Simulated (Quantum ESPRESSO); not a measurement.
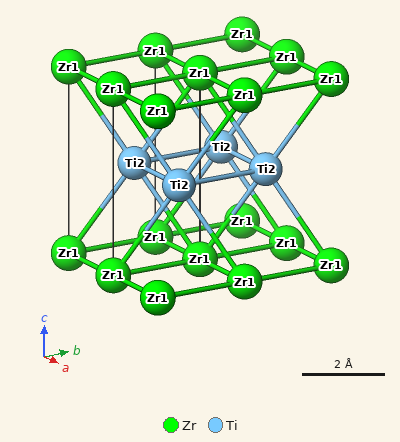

Figure 1. The structure (ball-and-stick view of the cell of the calculation, repeated 2 × 2 × 1, seen slightly off an axis; atoms are numbered from 1 in the order of the input). An atom can appear more than once, as a periodic image.

# Relaxation of cell and atoms of ZrTi (part 1 of 2)

- system: ZrTi (Cmmm, 2 atoms in the cell)
- method: Kohn-Sham DFT of a periodic cell, PW86PBE with D3, SG15 PBE 1.2, no spin polarisation (Quantum ESPRESSO 7.5)

The structure was made by swapping elements on the sites of another compound; it need not be a known phase.

What the program printed:
```
This program is part of the open-source Quantum ESPRESSO suite
     for quantum simulation of materials; please cite
         "P. Giannozzi et al., J. Phys.:Condens. Matter 21 395502 (2009);
         "P. Giannozzi et al., J. Phys.:Condens. Matter 29 465901 (2017);
         "P. Giannozzi et al., J. Chem. Phys. 152 154105 (2020);
          URL
     in publications or presentations arising from this work. More details at

     IMPORTANT: XC functional enforced from input :
     Exchange-correlation= PW86PBE
                           (   1   4  21   4   0   0   0)
     Any further DFT definition will be discarded
     Please, verify this is what you really want

     Message from routine setup:
     using ibrav=0 with symmetry is DISCOURAGED, use correct ibrav instead

     G-vector sticks info
     --------------------
     sticks:   dense  smooth     PW     G-vecs:    dense   smooth      PW
     Sum         619     619    197                19365    19365    3447

     Using Slab Decomposition

     bravais-lattice index     =            0
     lattice parameter (alat)  =       5.4098  a.u.
     unit-cell volume          =     244.2755 (a.u.)^3
     number of atoms/cell      =            2
     number of atomic types    =            2
     number of electrons       =        24.00
     number of Kohn-Sham states=           19
     kinetic-energy cutoff     =      70.0000  Ry
     charge density cutoff     =     280.0000  Ry
     scf convergence threshold =      4.0E-10
     mixing beta               =       0.5000
     number of iterations used =            8  plain     mixing
     energy convergence thresh.=      1.0E-05
     force convergence thresh. =      4.0E-04
     press convergence thresh. =      3.0E-01
     Exchange-correlation= PW86PBE
                           (   1   4  21   4   0   0   0)
     nstep                     =           40

     celldm(1)=   5.409826  celldm(2)=   0.000000  celldm(3)=   0.000000
     celldm(4)=   0.000000  celldm(5)=   0.000000  celldm(6)=   0.000000

     crystal axes: (cart. coord. in units of alat)
               a(1) = (   0.577796  -0.816181   0.000000 )
               a(2) = (   0.577796   0.816181   0.000000 )
               a(3) = (   0.000000   0.000000   1.635833 )

     reciprocal axes: (cart. coord. in units 2 pi/alat)
               b(1) = (  0.865357 -0.612609  0.000000 )
               b(2) = (  0.865357  0.612609 -0.000000 )
               b(3) = ( -0.000000  0.000000  0.611309 )

     PseudoPot. # 1 for Zr read from file:
     Zr_ONCV_PBE-1.2.upf
     Pseudo is Norm-conserving, Zval = 12.0
     Generated using ONCVPSP code by D. R. Hamann
     Using radial grid of  602 points,  6 beta functions with:
                l(1) =   0
                l(2) =   0
                l(3) =   1
                l(4) =   1
                l(5) =   2
                l(6) =   2

     PseudoPot. # 2 for Ti read from file:
     Ti_ONCV_PBE-1.2.upf
     Pseudo is Norm-conserving, Zval = 12.0
     Generated using ONCVPSP code by D. R. Hamann
     Using radial grid of  602 points,  6 beta functions with:
                l(1) =   0
                l(2) =   0
                l(3) =   1
                l(4) =   1
                l(5) =   2
                l(6) =   2

     atomic species   valence    mass     pseudopotential
     Zr               12.00    91.22400     Zr( 1.00)
     Ti               12.00    47.86700     Ti( 1.00)

      8 Sym. Ops., with inversion, found

   Cartesian axes

     site n.     atom                  positions (alat units)
         1        Zr     tau(   1) = (   0.0000000   0.0000000   0.0000000  )
         2        Ti     tau(   2) = (   0.5777959   0.0000000   0.8179163  )

     --------------------------------------------
     DFT-D3 Dispersion Correction (3-body terms):
     --------------------------------------------
       Reference C6 values for interpolation:

         atom   Coordination number   C6
         Ti         0.000          2723.84
         Ti         1.830           604.00
         Ti         3.868           643.18
         Zr         0.000          3645.44
         Zr         1.935          1137.36
         Zr         3.911           917.38

       Values used:

         atom   Coordination number  R0_AB[au]  C6      C8
         Zr        12.810            3.836    917.38 152111.45
         Ti        11.371            3.557    643.18  76289.64

         Molecular C6 ( Ry / a.u.^6 ) =      3094.96

     number of k points=    63  Marzari-Vanderbilt smearing, width (Ry)=  0.0073
                       cart. coord. in units 2pi/alat
        k(    1) = (   0.0000000   0.0000000   0.0000000), wk =   0.0062500
        k(    2) = (   0.0000000   0.0000000   0.1222619), wk =   0.0125000
        k(    3) = (   0.0000000   0.0000000   0.2445238), wk =   0.0125000
        k(    4) = (   0.1081697   0.0765761   0.0000000), wk =   0.0250000
        k(    5) = (   0.1081697   0.0765761   0.1222619), wk =   0.0500000
        k(    6) = (   0.1081697   0.0765761   0.2445238), wk =   0.0500000
        k(    7) = (   0.2163394   0.1531522   0.0000000), wk =   0.0250000
        k(    8) = (   0.2163394   0.1531522   0.1222619), wk =   0.0500000
        k(    9) = (   0.2163394   0.1531522   0.2445238), wk =   0.0500000
        k(   10) = (   0.3245091   0.2297284   0.0000000), wk =   0.0250000
        k(   11) = (   0.3245091   0.2297284   0.1222619), wk =   0.0500000
        k(   12) = (   0.3245091   0.2297284   0.2445238), wk =   0.0500000
        k(   13) = (  -0.4326787  -0.3063045   0.0000000), wk =   0.0125000
        k(   14) = (  -0.4326787  -0.3063045   0.1222619), wk =   0.0250000
        k(   15) = (  -0.4326787  -0.3063045   0.2445238), wk =   0.0250000
        k(   16) = (   0.2163394   0.0000000   0.0000000), wk =   0.0125000
        k(   17) = (   0.2163394   0.0000000   0.1222619), wk =   0.0250000
        k(   18) = (   0.2163394   0.0000000   0.2445238), wk =   0.0250000
        k(   19) = (   0.3245091   0.0765761   0.0000000), wk =   0.0250000
        k(   20) = (   0.3245091   0.0765761   0.1222619), wk =   0.0500000
        k(   21) = (   0.3245091   0.0765761   0.2445238), wk =   0.0500000
        k(   22) = (   0.4326787   0.1531522   0.0000000), wk =   0.0250000
        k(   23) = (   0.4326787   0.1531522   0.1222619), wk =   0.0500000
        k(   24) = (   0.4326787   0.1531522   0.2445238), wk =   0.0500000
        k(   25) = (  -0.3245091  -0.3828806   0.0000000), wk =   0.0250000
        k(   26) = (  -0.3245091  -0.3828806   0.1222619), wk =   0.0500000
        k(   27) = (  -0.3245091  -0.3828806   0.2445238), wk =   0.0500000
        k(   28) = (  -0.2163394  -0.3063045   0.0000000), wk =   0.0250000
        k(   29) = (  -0.2163394  -0.3063045   0.1222619), wk =   0.0500000
        k(   30) = (  -0.2163394  -0.3063045   0.2445238), wk =   0.0500000
        k(   31) = (  -0.1081697  -0.2297284   0.0000000), wk =   0.0250000
        k(   32) = (  -0.1081697  -0.2297284   0.1222619), wk =   0.0500000
        k(   33) = (  -0.1081697  -0.2297284   0.2445238), wk =   0.0500000
        k(   34) = (   0.0000000  -0.1531522   0.0000000), wk =   0.0125000
        k(   35) = (   0.0000000  -0.1531522   0.1222619), wk =   0.0250000
        k(   36) = (   0.0000000  -0.1531522   0.2445238), wk =   0.0250000
        k(   37) = (   0.4326787   0.0000000   0.0000000), wk =   0.0125000
        k(   38) = (   0.4326787   0.0000000   0.1222619), wk =   0.0250000
        k(   39) = (   0.4326787   0.0000000   0.2445238), wk =   0.0250000
        k(   40) = (   0.5408484   0.0765761   0.0000000), wk =   0.0250000
        k(   41) = (   0.5408484   0.0765761   0.1222619), wk =   0.0500000
        k(   42) = (   0.5408484   0.0765761   0.2445238), wk =   0.0500000
        k(   43) = (  -0.2163394  -0.4594567   0.0000000), wk =   0.0250000
        k(   44) = (  -0.2163394  -0.4594567   0.1222619), wk =   0.0500000
        k(   45) = (  -0.2163394  -0.4594567   0.2445238), wk =   0.0500000
        k(   46) = (  -0.1081697  -0.3828806   0.0000000), wk =   0.0250000
        k(   47) = (  -0.1081697  -0.3828806   0.1222619), wk =   0.0500000
        k(   48) = (  -0.1081697  -0.3828806   0.2445238), wk =   0.0500000
        k(   49) = (   0.0000000  -0.3063045   0.0000000), wk =   0.0125000
        k(   50) = (   0.0000000  -0.3063045   0.1222619), wk =   0.0250000
        k(   51) = (   0.0000000  -0.3063045   0.2445238), wk =   0.0250000
        k(   52) = (   0.6490181  -0.0000000   0.0000000), wk =   0.0125000
        k(   53) = (   0.6490181  -0.0000000   0.1222619), wk =   0.0250000
        k(   54) = (   0.6490181  -0.0000000   0.2445238), wk =   0.0250000
        k(   55) = (  -0.1081697  -0.5360329   0.0000000), wk =   0.0250000
        k(   56) = (  -0.1081697  -0.5360329   0.1222619), wk =   0.0500000
        k(   57) = (  -0.1081697  -0.5360329   0.2445238), wk =   0.0500000
        k(   58) = (   0.0000000  -0.4594567   0.0000000), wk =   0.0125000
        k(   59) = (   0.0000000  -0.4594567   0.1222619), wk =   0.0250000
        k(   60) = (   0.0000000  -0.4594567   0.2445238), wk =   0.0250000
        k(   61) = (  -0.8653575   0.0000000   0.0000000), wk =   0.0062500
        k(   62) = (  -0.8653575   0.0000000   0.1222619), wk =   0.0125000
        k(   63) = (  -0.8653575   0.0000000   0.2445238), wk =   0.0125000

     Dense  grid:    19365 G-vectors     FFT dimensions: (  30,  30,  48)

     Initial potential from superposition of free atoms

     starting charge      23.7376, renormalised to      24.0000
     Starting wfcs are random

     Self-consistent Calculation

     iteration #  1     ecut=    70.00 Ry     beta= 0.50
     Davidson diagonalization with overlap
     ethr =  1.00E-02,  avg # of iterations =  9.5

     total energy              =    -210.28987931 Ry
     estimated scf accuracy    <       0.26439624 Ry

     iteration #  2     ecut=    70.00 Ry     beta= 0.50
     Davidson diagonalization with overlap
     ethr =  1.10E-03,  avg # of iterations =  4.2

     total energy              =    -210.14390688 Ry
     estimated scf accuracy    <       3.12272496 Ry

     iteration #  3     ecut=    70.00 Ry     beta= 0.50
     Davidson diagonalization with overlap
     ethr =  1.10E-03,  avg # of iterations =  2.1

     total energy              =    -210.41988685 Ry
     estimated scf accuracy    <       0.02539687 Ry

     iteration #  4     ecut=    70.00 Ry     beta= 0.50
     Davidson diagonalization with overlap
     ethr =  1.06E-04,  avg # of iterations =  2.7

     total energy              =    -210.42247242 Ry
     estimated scf accuracy    <       0.00029681 Ry

     iteration #  5     ecut=    70.00 Ry     beta= 0.50
     Davidson diagonalization with overlap
     ethr =  1.24E-06,  avg # of iterations =  5.5

     total energy              =    -210.42260381 Ry
     estimated scf accuracy    <       0.00005859 Ry

     iteration #  6     ecut=    70.00 Ry     beta= 0.50
     Davidson diagonalization with overlap
     ethr =  2.44E-07,  avg # of iterations =  1.8

     total energy              =    -210.42261138 Ry
     estimated scf accuracy    <       0.00000911 Ry

     iteration #  7     ecut=    70.00 Ry     beta= 0.50
     Davidson diagonalization with overlap
     ethr =  3.80E-08,  avg # of iterations =  1.3

     total energy              =    -210.42261229 Ry
     estimated scf accuracy    <       0.00000108 Ry

     iteration #  8     ecut=    70.00 Ry     beta= 0.50
     Davidson diagonalization with overlap
     ethr =  4.51E-09,  avg # of iterations =  1.6

     total energy              =    -210.42261237 Ry
     estimated scf accuracy    <       0.00000009 Ry

     iteration #  9     ecut=    70.00 Ry     beta= 0.50
     Davidson diagonalization with overlap
     ethr =  3.69E-10,  avg # of iterations =  2.8

     total energy              =    -210.42261239 Ry
     estimated scf accuracy    <          5.0E-09 Ry

     iteration # 10     ecut=    70.00 Ry     beta= 0.50
     Davidson diagonalization with overlap
     ethr =  2.07E-11,  avg # of iterations =  2.2

     total energy              =    -210.42261239 Ry
     estimated scf accuracy    <          6.3E-10 Ry

[... 283 further cycles ...]
     iteration #  2     ecut=    70.00 Ry     beta= 0.50
     Davidson diagonalization with overlap
     ethr =  8.09E-04,  avg # of iterations =  2.7

     total energy              =    -210.28873012 Ry
     estimated scf accuracy    <       1.20525997 Ry

     iteration #  3     ecut=    70.00 Ry     beta= 0.50
     Davidson diagonalization with overlap
     ethr =  8.09E-04,  avg # of iterations =  2.1

     total energy              =    -210.43627796 Ry
     estimated scf accuracy    <       0.04318543 Ry

     iteration #  4     ecut=    70.00 Ry     beta= 0.50
     Davidson diagonalization with overlap
     ethr =  1.80E-04,  avg # of iterations =  1.1

     total energy              =    -210.43956295 Ry
     estimated scf accuracy    <       0.00095774 Ry

     iteration #  5     ecut=    70.00 Ry     beta= 0.50
     Davidson diagonalization with overlap
     ethr =  3.99E-06,  avg # of iterations =  3.5

     total energy              =    -210.43975944 Ry
     estimated scf accuracy    <       0.00008651 Ry

     iteration #  6     ecut=    70.00 Ry     beta= 0.50
     Davidson diagonalization with overlap
     ethr =  3.60E-07,  avg # of iterations =  1.8

     total energy              =    -210.43976971 Ry
     estimated scf accuracy    <       0.00000056 Ry

     iteration #  7     ecut=    70.00 Ry     beta= 0.50
     Davidson diagonalization with overlap
     ethr =  2.35E-09,  avg # of iterations =  3.8

     total energy              =    -210.43977010 Ry
     estimated scf accuracy    <       0.00000021 Ry

     iteration #  8     ecut=    70.00 Ry     beta= 0.50
     Davidson diagonalization with overlap
     ethr =  8.92E-10,  avg # of iterations =  2.0

     total energy              =    -210.43977013 Ry
     estimated scf accuracy    <       0.00000006 Ry

     iteration #  9     ecut=    70.00 Ry     beta= 0.50
     Davidson diagonalization with overlap
     ethr =  2.62E-10,  avg # of iterations =  1.0

     total energy              =    -210.43977014 Ry
     estimated scf accuracy    <          2.0E-10 Ry

     iteration # 10     ecut=    70.00 Ry     beta= 0.50
     Davidson diagonalization with overlap
     ethr =  8.36E-13,  avg # of iterations =  3.9

     total energy              =    -210.43977014 Ry
     estimated scf accuracy    <          5.6E-10 Ry

     iteration # 11     ecut=    70.00 Ry     beta= 0.50
     Davidson diagonalization with overlap
     ethr =  8.36E-13,  avg # of iterations =  2.1

     End of self-consistent calculation

          k = 0.0000 0.0000 0.0000 (  2645 PWs)   bands (ev):

   -42.6853 -34.3065 -18.9840 -18.8398 -18.8333 -12.3542 -12.0049 -11.9980
     8.3493  11.2745  12.0414  14.8454  14.9134  15.2395  16.3770  17.0953
    17.6087  19.0917  19.2994

          k = 0.0000 0.0000 0.1366 (  2647 PWs)   bands (ev):

   -42.6850 -34.3069 -18.9799 -18.8389 -18.8325 -12.3798 -12.0068 -11.9997
     8.8068  11.4049  12.2672  14.8220  15.0466  15.1029  16.3060  16.4373
    17.1365  18.3697  18.4023

          k = 0.0000 0.0000 0.2732 (  2645 PWs)   bands (ev):

   -42.6845 -34.3076 -18.9734 -18.8375 -18.8312 -12.4211 -12.0099 -12.0024
     9.9875  11.2227  12.8956  13.9085  15.2818  15.5617  15.5851  16.2705
    16.5430  17.2441  17.2552

          k = 0.0825 0.0819 0.0000 (  2655 PWs)   bands (ev):

   -42.6821 -34.2957 -18.9786 -18.8674 -18.8333 -12.3463 -12.1175 -11.9923
     8.6811  11.5256  12.2588  14.6755  14.9980  15.3747  16.2232  16.4778
    17.0786  18.6831  18.9854

          k = 0.0825 0.0819 0.1366 (  2638 PWs)   bands (ev):

   -42.6819 -34.2960 -18.9762 -18.8672 -18.8325 -12.3686 -12.1169 -11.9937
     9.1149  11.6580  12.4671  14.5550  15.0998  15.3131  15.7008  16.2807
    16.9084  18.0789  19.0859

          k = 0.0825 0.0819 0.2732 (  2649 PWs)   bands (ev):

   -42.6815 -34.2965 -18.9720 -18.8673 -18.8313 -12.4040 -12.1167 -11.9959
    10.2449  11.4395  13.0518  13.8904  14.9492  15.3660  15.4411  16.0986
    16.6248  17.6484  17.7090

          k = 0.1651 0.1638 0.0000 (  2649 PWs)   bands (ev):

   -42.6746 -34.2695 -18.9656 -18.9402 -18.8262 -12.3889 -12.3272 -11.9704
     9.5803  12.1517  12.7556  14.2310  15.1764  15.3160  15.4393  15.8870
    17.3110  17.5915  18.6185

          k = 0.1651 0.1638 0.1366 (  2653 PWs)   bands (ev):

   -42.6744 -34.2694 -18.9679 -18.9412 -18.8257 -12.3868 -12.3377 -11.9708
     9.9157  12.1997  12.9114  14.1955  14.8479  15.1195  15.4699  15.9287
    17.1534  17.5105  18.8664

          k = 0.1651 0.1638 0.2732 (  2656 PWs)   bands (ev):

   -42.6741 -34.2693 -18.9693 -18.9451 -18.8248 -12.3788 -12.3593 -11.9715
    10.7696  11.7448  13.4938  14.0308  14.6913  15.0984  15.2880  15.4781
    17.2021  18.0784  18.4343

          k = 0.2476 0.2456 0.0000 (  2659 PWs)   bands (ev):

   -42.6670 -34.2432 -19.0124 -18.9526 -18.8189 -12.6496 -12.3079 -11.9482
    10.8111  12.8556  13.0472  13.8048  14.3535  14.8984  15.5946  15.7345
    16.7540  17.9039  18.1487

          k = 0.2476 0.2456 0.1366 (  2660 PWs)   bands (ev):

   -42.6669 -34.2427 -19.0167 -18.9575 -18.8186 -12.6400 -12.3128 -11.9477
    10.9066  12.3204  13.3491  14.0761  14.6661  15.0768  15.1510  15.5078
    17.3220  17.7522  18.5594

          k = 0.2476 0.2456 0.2732 (  2650 PWs)   bands (ev):

   -42.6667 -34.2419 -19.0230 -18.9660 -18.8181 -12.6239 -12.3211 -11.9469
    11.0807  11.7043  14.1053  14.5526  14.7942  14.9635  15.0089  15.3186
    17.5480  18.2273  18.8924

          k =-0.3301-0.3275 0.0000 (  2660 PWs)   bands (ev):

   -42.6639 -34.2322 -19.0421 -18.9472 -18.8159 -12.7547 -12.2999 -11.9390
    11.8206  12.3943  13.6210  13.9520  14.0180  14.0903  15.4877  15.9681
    16.4454  17.8928  18.0737

          k =-0.3301-0.3275 0.1366 (  2652 PWs)   bands (ev):
```

Timing: the PW86PBE+D3 cell relaxation behind this (2 atoms in its input) took 13 min on one thread of Intel Xeon Platinum 8488C (Sapphire Rapids). Launch command: `OMP_NUM_THREADS=1 pw.x -in pw.in > pw.out`. The host was shared, so the time is rough.
